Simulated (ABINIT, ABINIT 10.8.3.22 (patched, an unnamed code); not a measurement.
# KI (Fm-3m): one start, several treatments of the self-energy

Wanted: the gap of KI (Fm-3m) under several approximations, with cost.

Method: PBE and many-body steps on it, plane waves, in ABINIT 10.8.3.22 (patched build).

## Step 1: The starting structure

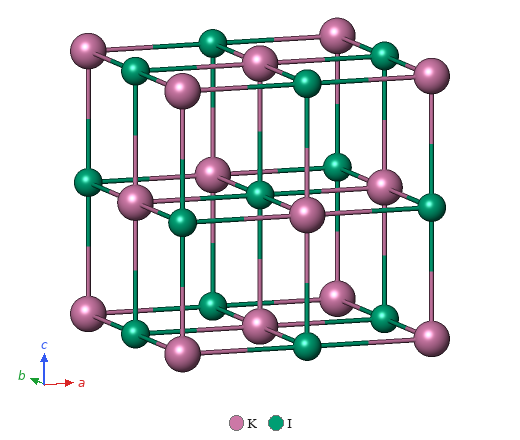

The cell as given, slightly off an axis (potassium pink, iodine teal). This picture shows the conventional cell, with its axes. Some periodic images of atoms are drawn too.

The cell and positions come from the Crystallography Open Database and are kept as given unless a step says otherwise. Spin-orbit coupling is left out unless a step names it.

## Step 2: Empty states on the mesh, 2×2×2 mesh, 165 bands

This step: ABINIT 10.8.3.22 (patched build); DFT, PBE, plane waves, norm-conserving pseudopotentials.

The sums over transitions need many empty states on a uniform mesh; this step solves for them.

run.abi

```
acell 3*1.0 Angstrom
rprim 
  0.000000000000 3.532775000000 3.532775000000
  3.532775000000 0.000000000000 3.532775000000
  3.532775000000 3.532775000000 -0.000000000000
ntypat 2
znucl 19 53
natom 2
typat 1 2
xred 
  0.000000000000 0.000000000000 0.000000000000
  0.500000000000 0.500000000000 0.500000000000
pp_dirpath "pseudos"
pseudos "K.upf, I.upf"
ecut 33
ngkpt 2 2 2
nshiftk 1
shiftk 0 0 0
kptopt 1
chksymbreak 0
iscf -2
irdden 1
istwfk *1
nband 165
nbdbuf 14
tolwfr 1e-09
nstep 60
prtvol 0
indata_prefix "in"
outdata_prefix "out"
tmpdata_prefix "tmp"
```

Command:

```console
> abinit run.abi > log
```

Numbers of over 12 decimals in the logs are rounded to 6 here.

The log of the run:

```text
.Version 10.8.3.22 of ABINIT. v10.8.2 released Aug 2026.

 Symmetries : space group Fm -3 m (#225); Bravais cF (face-center cubic)
[... echo of the input left out ...]
== DATASET  1 ==================================================================
-   mpi_nproc: 1, omp_nthreads: -1 (-1 if OMP is not activated)

--- !DatasetInfo
iteration_state: {dtset: 1, }
dimensions: {natom: 2, nkpt: 3, mband: 165, nsppol: 1, nspinor: 1, nspden: 1, mpw: 5434, }
cutoff_energies: {ecut:  33.0, pawecutdg:  -1.0, }
[...]
2.64419    2.70622    2.75167    2.75167    2.75167    2.76003    2.76003    2.76003
   2.76649    2.78865    2.78865    2.78865    2.84031    2.84031    2.84031    2.85643
   2.85643    2.85643    2.98282    2.98436    2.98548
 prteigrs : prtvol=0 or 1, do not print more k-points.

== END DATASET(S) ==============================================================
================================================================================

 -outvars: echo values of variables after computation  --------
            nband         165
             nkpt           3
          spgroup         225
 [... the other variables as echoed above ...]

 Calculation completed.
```

Elapsed: 81 s, on 1 MPI rank of Arm Neoverse V1, shared host; peak memory 0.13 GiB.

Numbers from this step:

```yaml
gap: 3.962 eV
k_of_the_valence_top: 0, 0, 0
k_of_the_conduction_bottom: 0, 0, 0
least_direct_gap: 3.962 eV
k_points_computed: 3
lowest_point_of_the_top_converged_band_above_the_valence_top: 74.9856 eV
```

On this mesh the gap is 3.962 eV.

The density comes from a self-consistent run that is not shown.

## Step 3: Screening, 2×2×2 mesh, 66 bands, screening to 114.3 eV

The RPA dielectric matrix is built and inverted for each q.

This step: RPA screening on PBE, plane waves, norm-conserving pseudopotentials.

run.abi, as its differences from that of step 2:

```diff
@@ -20,10 +20,11 @@
 chksymbreak 0
-iscf -2
-irdden 1
 istwfk *1
-nband 165
-nbdbuf 14
-tolwfr 1e-09
-nstep 60
-prtvol 0
+occopt 1
+irdwfk 1
+optdriver 3
+nband 66
+ecuteps 4.2
+inclvkb 2
+awtr 1
+symchi 1
 indata_prefix "in"
```

Command:

```console
> abinit run.abi > log
```

The log of the run:

```text
.Version 10.8.3.22 of ABINIT. v10.8.2 released Aug 2026.

 Symmetries : space group Fm -3 m (#225); Bravais cF (face-center cubic)
[... echo of the input left out ...]
== DATASET  1 ==================================================================
-   mpi_nproc: 1, omp_nthreads: -1 (-1 if OMP is not activated)

--- !DatasetInfo
iteration_state: {dtset: 1, }
dimensions: {natom: 2, nkpt: 3, mband: 66, nsppol: 1, nspinor: 1, nspden: 1, mpw: 5434, }
cutoff_energies: {ecut:  33.0, pawecutdg:  -1.0, }
electrons: {nelect:   1.60000000E+01, charge:   0.00000000E+00, occopt:   1.00000000E+00, tsmear:   1.00000000E-02, }

 SCREENING: Calculation of the susceptibility and dielectric matrices

 Based on a program developped by R.W. Godby, V. Olevano, G. Onida, and L. Reining.
 Incorporated in ABINIT by V. Olevano, G.-M. Rignanese, and M. Torrent.
.Using double precision arithmetic ; gwpc =  8

[... cell and pseudopotentials left out ...]
--------------------------------------------------------------------------------

 ==== K-mesh for the wavefunctions ====
 Number of points in the irreducible wedge :     3
[... list of points left out ...]
 Together with 48 symmetry operations and time-reversal symmetry
 yields     8 points in the full Brillouin Zone.

 ==== Q-mesh for the screening function ====
 Number of points in the irreducible wedge :     3
[... list of points left out ...]
 Together with 48 symmetry operations and time-reversal symmetry
 yields     8 points in the full Brillouin Zone.

 setmesh: FFT mesh size selected  =    36x   36x   36
          total number of points  =        46656

 vcoul_init : cutoff-mode = AUXILIARY_FUNCTION
 q-points for optical limit:   1
     1)      0.000010    0.000020    0.000030

- screening: taking advantage of time-reversal symmetry
- Maximum band index for partially occupied states nbvw = 8
- Remaining bands to be divided among processors   nbcw = 58
- Number of bands treated by each node ~58

 Number of electrons calculated from density =   16.0000; Expected =   16.0000
 average of density, n =  0.026887
 r_s =    2.0707
 omega_plasma =   15.8172 [eV]

 calculating chi0 at frequencies [eV] :
  1    0.000000E+00    0.000000E+00
  2    0.000000E+00    1.581715E+01

--------------------------------------------------------------------------------
  q-point number  1        q = ( 0.000000, 0.000000, 0.000000) [r.l.u.]
--------------------------------------------------------------------------------
[... chi0 elements left out ...]
 For q-point:  0.000010 0.000020 0.000030
  dielectric constant =   3.2003
  dielectric constant without local fields =   3.9057

  Average fulfillment of the sum rule on Im[epsilon] for q-point    1 :     67.73  [%]
[... wings left out ...]
  q-point number  2        q = ( 0.500000, 0.000000, 0.000000) [r.l.u.]
--------------------------------------------------------------------------------
[... chi0 elements left out ...]
  Average fulfillment of the sum rule on Im[epsilon] for q-point    2 :     76.50  [%]

 [... 1 further q-points ...]
```

The job ended after 8.1 s (1 MPI rank; peak memory 0.25 GiB).

Numbers from this step:

```
ε∞ with local fields, on this mesh, along the program's q direction : 3.200
the same without local fields                                       : 3.906
plasma frequency                                                    : 15.82 eV
plane waves in the screening matrix                                 : 259
```

Local fields lower ε∞ by 18 %. On a Γ-centred mesh this coarse the value itself is usually too large, while a short band sum pulls it down.

## Step 4: G0W0, Godby-Needs plasmon pole

The self-energy is evaluated for the states that the input lists, and the levels follow from it, in one-shot runs by the linearised quasiparticle equation.

This step: G0W0 on PBE, plane waves, norm-conserving pseudopotentials.

run.abi, as its differences from that of step 3:

```diff
@@ -23,8 +23,15 @@
 irdwfk 1
-optdriver 3
+optdriver 4
 nband 66
+gwcalctyp 0
+ecutsigx 33
+symsigma 1
+nkptgw 1
+kptgw 
+  0.0000000000 0.0000000000 0.0000000000
+bdgw 
+  6 12
 ecuteps 4.2
-inclvkb 2
-awtr 1
-symchi 1
+irdscr 1
+ppmodel 1
 indata_prefix "in"
```

Command:

```console
> abinit run.abi > log
```

The log of the run:

```text
.Version 10.8.3.22 of ABINIT. v10.8.2 released Aug 2026.

 Symmetries : space group Fm -3 m (#225); Bravais cF (face-center cubic)
[... echo of the input left out ...]
== DATASET  1 ==================================================================
-   mpi_nproc: 1, omp_nthreads: -1 (-1 if OMP is not activated)

--- !DatasetInfo
iteration_state: {dtset: 1, }
dimensions: {natom: 2, nkpt: 3, mband: 66, nsppol: 1, nspinor: 1, nspden: 1, mpw: 5434, }
cutoff_energies: {ecut:  33.0, pawecutdg:  -1.0, }
electrons: {nelect:   1.60000000E+01, charge:   0.00000000E+00, occopt:   1.00000000E+00, tsmear:   1.00000000E-02, }

 SIGMA: Calculation of the GW corrections

 Based on a program developped by R.W. Godby, V. Olevano, G. Onida, and L. Reining.
 Incorporated in ABINIT by V. Olevano, G.-M. Rignanese, and M. Torrent.
.Using double precision arithmetic ; gwpc =  8

[... cell and pseudopotentials left out ...]
--------------------------------------------------------------------------------

 ==== K-mesh for the wavefunctions ====
 Number of points in the irreducible wedge :     3
[... list of points left out ...]
 Together with 48 symmetry operations and time-reversal symmetry
 yields     8 points in the full Brillouin Zone.

 ==== Q-mesh for screening function ====
 Number of points in the irreducible wedge :     3
[... list of points left out ...]
 Together with 48 symmetry operations and time-reversal symmetry
 yields     8 points in the full Brillouin Zone.

 vcoul_init : cutoff-mode = AUXILIARY_FUNCTION
 q-points for optical limit:   1
     1)      0.000010    0.000020    0.000030
 setmesh: FFT mesh size selected  =    50x   50x   50
          total number of points  =       125000

 Number of electrons calculated from density =   16.0000; Expected =   16.0000
 average of density, n =  0.026887
 r_s =    2.0707
 omega_plasma =   15.8172 [eV]

 === KS Band Gaps ===
  >>>> For spin  1
   Minimum direct gap =   3.9625 [eV], located at k-point      :   0.0000  0.0000  0.0000
   Fundamental gap    =   3.9625 [eV], Top of valence bands at :   0.0000  0.0000  0.0000
                                       Bottom of conduction at :   0.0000  0.0000  0.0000
 SIGMA fundamental parameters:
 PLASMON POLE MODEL  1
 number of plane-waves for SigmaX                 5329
 number of plane-waves for SigmaC and W            259
 number of plane-waves for wavefunctions          5329
 number of bands                                    66
 number of independent spin polarizations            1
 number of spinorial components                      1
 number of k-points in IBZ                           3
 number of q-points in IBZ                           3
 number of symmetry operations                      48
 number of k-points in BZ                            8
 number of q-points in BZ                            8
 number of frequencies for dSigma/dE                 9
 frequency step for dSigma/dE [eV]                0.25
 number of omega for Sigma on real axis              0
 max omega for Sigma on real axis  [eV]           0.00
 zcut for avoiding poles [eV]                     0.10

 EPSILON^-1 parameters (SCR file):
 dimension of the eps^-1 matrix on file            259
 dimension of the eps^-1 matrix used               259
 number of plane-waves for wavefunctions          5329
 number of bands                                    66
 number of q-points in IBZ                           3
 number of frequencies                               2
 number of real frequencies                          1
 number of imag frequencies                          1

 matrix elements of self-energy operator (all in [eV])

 Perturbative Calculation

--- !SelfEnergy_ee
iteration_state: {dtset: 1, }
kpoint     : [   0.000,    0.000,    0.000, ]
spin       : 1
KS_gap     :    3.962
QP_gap     :    5.656
Delta_QP_KS:    1.694
data: !SigmaeeData |
     Band     E0 <VxcDFT>   SigX SigC(E0)      Z dSigC/dE  Sig(E)    E-E0       E
        6   0.119 -11.197 -13.900   1.618   0.816  -0.226 -12.081  -0.884  -0.766
        7   0.119 -11.197 -13.900   1.618   0.816  -0.226 -12.081  -0.884  -0.766
        8   0.119 -11.197 -13.900   1.618   0.816  -0.226 -12.081  -0.884  -0.766
        9   4.081  -6.337  -2.612  -2.772   0.850  -0.176  -5.527   0.809   4.890
       10   6.624  -7.721  -3.357  -2.748   0.845  -0.183  -6.354   1.366   7.990
       11   6.624  -7.721  -3.357  -2.748   0.845  -0.183  -6.354   1.366   7.990
       12   6.624  -7.721  -3.357  -2.748   0.845  -0.183  -6.354   1.366   7.990

== END DATASET(S) ==============================================================
================================================================================

 -outvars: echo values of variables after computation  --------
           etotal      0.0000000000E+00
            nband          66
             nkpt           3
          spgroup         225
 [... the other variables as echoed above ...]

 Calculation completed.
```

Run time: 7.7 s. Hardware: 1 MPI rank; peak memory 0.27 GiB.

This step gave:

```
G0W0 gap on the points computed              : 5.656 eV
starting gap on the mesh                     : 3.962 eV
k of the valence top                         : 0, 0, 0
k of the conduction bottom                   : 0, 0, 0
Z at the valence top                         : 0.816
Z at the conduction bottom                   : 0.85
least direct G0W0 gap on the computed points : 5.656 eV
```

The gap on the mesh goes from 3.96 eV to 5.66 eV, a correction of +1.69 eV.

## Step 5: G0W0, von der Linden-Horsch plasmon pole

run.abi, as its differences from that of step 4:

```diff
@@ -35,3 +35,3 @@
 irdscr 1
-ppmodel 1
+ppmodel 3
 indata_prefix "in"
```

Command:

```console
> abinit run.abi > log
```

The log of the run:

```text
.Version 10.8.3.22 of ABINIT. v10.8.2 released Aug 2026.

 Symmetries : space group Fm -3 m (#225); Bravais cF (face-center cubic)
[... echo of the input left out ...]
== DATASET  1 ==================================================================
-   mpi_nproc: 1, omp_nthreads: -1 (-1 if OMP is not activated)

--- !DatasetInfo
iteration_state: {dtset: 1, }
dimensions: {natom: 2, nkpt: 3, mband: 66, nsppol: 1, nspinor: 1, nspden: 1, mpw: 5434, }
cutoff_energies: {ecut:  33.0, pawecutdg:  -1.0, }
electrons: {nelect:   1.60000000E+01, charge:   0.00000000E+00, occopt:   1.00000000E+00, tsmear:   1.00000000E-02, }

 SIGMA: Calculation of the GW corrections

 Based on a program developped by R.W. Godby, V. Olevano, G. Onida, and L. Reining.
 Incorporated in ABINIT by V. Olevano, G.-M. Rignanese, and M. Torrent.
.Using double precision arithmetic ; gwpc =  8

[... cell and pseudopotentials left out ...]
--------------------------------------------------------------------------------

 ==== K-mesh for the wavefunctions ====
 Number of points in the irreducible wedge :     3
[... list of points left out ...]
 Together with 48 symmetry operations and time-reversal symmetry
 yields     8 points in the full Brillouin Zone.

 ==== Q-mesh for screening function ====
 Number of points in the irreducible wedge :     3
[... list of points left out ...]
 Together with 48 symmetry operations and time-reversal symmetry
 yields     8 points in the full Brillouin Zone.

 vcoul_init : cutoff-mode = AUXILIARY_FUNCTION
 q-points for optical limit:   1
     1)      0.000010    0.000020    0.000030
 setmesh: FFT mesh size selected  =    50x   50x   50
          total number of points  =       125000

 Number of electrons calculated from density =   16.0000; Expected =   16.0000
[...]
number of q-points in BZ                            8
 number of frequencies for dSigma/dE                 9
 frequency step for dSigma/dE [eV]                0.25
 number of omega for Sigma on real axis              0
 max omega for Sigma on real axis  [eV]           0.00
 zcut for avoiding poles [eV]                     0.10

 EPSILON^-1 parameters (SCR file):
 dimension of the eps^-1 matrix on file            259
 dimension of the eps^-1 matrix used               259
 number of plane-waves for wavefunctions          5329
 number of bands                                    66
 number of q-points in IBZ                           3
 number of frequencies                               2
 number of real frequencies                          1
 number of imag frequencies                          1

 matrix elements of self-energy operator (all in [eV])

 Perturbative Calculation

--- !SelfEnergy_ee
iteration_state: {dtset: 1, }
kpoint     : [   0.000,    0.000,    0.000, ]
spin       : 1
KS_gap     :    3.962
QP_gap     :    5.741
Delta_QP_KS:    1.779
data: !SigmaeeData |
     Band     E0 <VxcDFT>   SigX SigC(E0)      Z dSigC/dE  Sig(E)    E-E0       E
        6   0.119 -11.197 -13.900   1.379   0.860  -0.163 -12.335  -1.138  -1.020
        7   0.119 -11.197 -13.900   1.379   0.860  -0.163 -12.335  -1.138  -1.020
        8   0.119 -11.197 -13.900   1.379   0.860  -0.163 -12.335  -1.138  -1.020
        9   4.081  -6.337  -2.612  -3.003   0.888  -0.126  -5.696   0.640   4.721
       10   6.624  -7.721  -3.357  -2.935   0.885  -0.130  -6.456   1.265   7.889
       11   6.624  -7.721  -3.357  -2.935   0.885  -0.130  -6.456   1.265   7.889
       12   6.624  -7.721  -3.357  -2.935   0.885  -0.130  -6.456   1.265   7.889

== END DATASET(S) ==============================================================
================================================================================

 -outvars: echo values of variables after computation  --------
           etotal      0.0000000000E+00
            nband          66
             nkpt           3
          spgroup         225
 [... the other variables as echoed above ...]

 Calculation completed.
```

The job ended after 4.7 s (1 MPI rank; peak memory 0.26 GiB).

This step gave:

| Property | Result |
| --- | --- |
| G0W0 gap on the points computed | 5.741 eV |
| starting gap on the mesh | 3.962 eV |
| k of the valence top | 0, 0, 0 |
| k of the conduction bottom | 0, 0, 0 |
| Z at the valence top | 0.86 |
| Z at the conduction bottom | 0.888 |
| least direct G0W0 gap on the computed points | 5.741 eV |

Against G0W0 in ABINIT (2×2×2 mesh, 66 bands, screening to 114.3 eV, Godby-Needs plasmon pole), the gap moves by +0.085 eV.

## Step 6: G0W0, Engel-Farid plasmon pole

run.abi, as its differences from that of step 5:

```diff
@@ -35,3 +35,3 @@
 irdscr 1
-ppmodel 3
+ppmodel 4
 indata_prefix "in"
```

Command:

```console
> abinit run.abi > log
```

The log of the run:

```text
.Version 10.8.3.22 of ABINIT. v10.8.2 released Aug 2026.

 Symmetries : space group Fm -3 m (#225); Bravais cF (face-center cubic)
[... echo of the input left out ...]
== DATASET  1 ==================================================================
-   mpi_nproc: 1, omp_nthreads: -1 (-1 if OMP is not activated)

--- !DatasetInfo
iteration_state: {dtset: 1, }
dimensions: {natom: 2, nkpt: 3, mband: 66, nsppol: 1, nspinor: 1, nspden: 1, mpw: 5434, }
cutoff_energies: {ecut:  33.0, pawecutdg:  -1.0, }
[...]
10   6.624  -7.721  -3.357  -2.785   0.847  -0.181  -6.384   1.337   7.961
       11   6.624  -7.721  -3.357  -2.785   0.847  -0.181  -6.384   1.337   7.961
       12   6.624  -7.721  -3.357  -2.785   0.847  -0.181  -6.384   1.337   7.961

== END DATASET(S) ==============================================================
================================================================================

 -outvars: echo values of variables after computation  --------
           etotal      0.0000000000E+00
            nband          66
             nkpt           3
          spgroup         225
 [... the other variables as echoed above ...]

 Calculation completed.
```

Elapsed: 4.7 s, on 1 MPI rank; peak memory 0.26 GiB.

Numbers from this step:

| Quantity | Value |
| --- | --- |
| G0W0 gap on the points computed | 5.677 eV |
| starting gap on the mesh | 3.962 eV |
| k of the valence top | 0, 0, 0 |
| k of the conduction bottom | 0, 0, 0 |
| least direct G0W0 gap on the computed points | 5.677 eV |

Against G0W0 in ABINIT (2×2×2 mesh, 66 bands, screening to 114.3 eV, Godby-Needs plasmon pole), the gap moves by +0.021 eV.

## Step 7: One-shot COHSEX

This step: one-shot COHSEX on PBE, plane waves, norm-conserving pseudopotentials.

run.abi, as its differences from that of step 6:

```diff
@@ -25,3 +25,3 @@
 nband 66
-gwcalctyp 0
+gwcalctyp 7
 ecutsigx 33
@@ -35,3 +35,2 @@
 irdscr 1
-ppmodel 4
 indata_prefix "in"
```

Command:

```console
> abinit run.abi > log
```

The log of the run:

```text
.Version 10.8.3.22 of ABINIT. v10.8.2 released Aug 2026.

 Symmetries : space group Fm -3 m (#225); Bravais cF (face-center cubic)
[... echo of the input left out ...]
== DATASET  1 ==================================================================
-   mpi_nproc: 1, omp_nthreads: -1 (-1 if OMP is not activated)

--- !DatasetInfo
iteration_state: {dtset: 1, }
dimensions: {natom: 2, nkpt: 3, mband: 66, nsppol: 1, nspinor: 1, nspden: 1, mpw: 5434, }
cutoff_energies: {ecut:  33.0, pawecutdg:  -1.0, }
[...]
10   6.624  -7.721  -3.357  -3.837   1.000   0.000  -7.194   0.527   7.151
       11   6.624  -7.721  -3.357  -3.837   1.000   0.000  -7.194   0.527   7.151
       12   6.624  -7.721  -3.357  -3.837   1.000   0.000  -7.194   0.527   7.151

== END DATASET(S) ==============================================================
================================================================================

 -outvars: echo values of variables after computation  --------
           etotal      0.0000000000E+00
            nband          66
             nkpt           3
          spgroup         225
 [... the other variables as echoed above ...]

 Calculation completed.
```

Run time: 2.9 s. Hardware: 1 MPI rank; peak memory 0.2 GiB.

Numbers from this step:

```yaml
quasiparticle_gap_on_the_points_computed: 6.82 eV
starting_gap_on_the_mesh: 3.962 eV
k_of_the_valence_top: 0, 0, 0
k_of_the_conduction_bottom: 0, 0, 0
least_direct_quasiparticle_gap_on_the_computed_points: 6.82 eV
```

Against G0W0 in ABINIT (2×2×2 mesh, 66 bands, screening to 114.3 eV, Godby-Needs plasmon pole), the gap moves by +1.164 eV.

(Part 1 of 2 ends here.)

[Paths, hosts, dates, memory and timing lines, banners, echoed tables and standing remarks are left out of the program output.]

[Logs are printed without paths, hosts, clocks, repeated set-up lines and the standing remarks that a program may print on its own settings, such as how far it seeks lower states.]

[Runs of the session that timed out or met a known fault of the program may be left out.]

[Hosts, paths, dates, database ids (printed as entryN), source tags and the programs' standing remarks are cut or masked in the printed files.]

[G0W0 gaps are taken among the corrected bands and points alone; a level outside them can change the order at an edge.]

[Where the unnamed code stands beside ABINIT at settings called matched, ABINIT's density can come from a denser mesh and the files from another edition; pairs whose starting gaps differed by over 0.03 eV were left out, so agreement reads better than it is.]
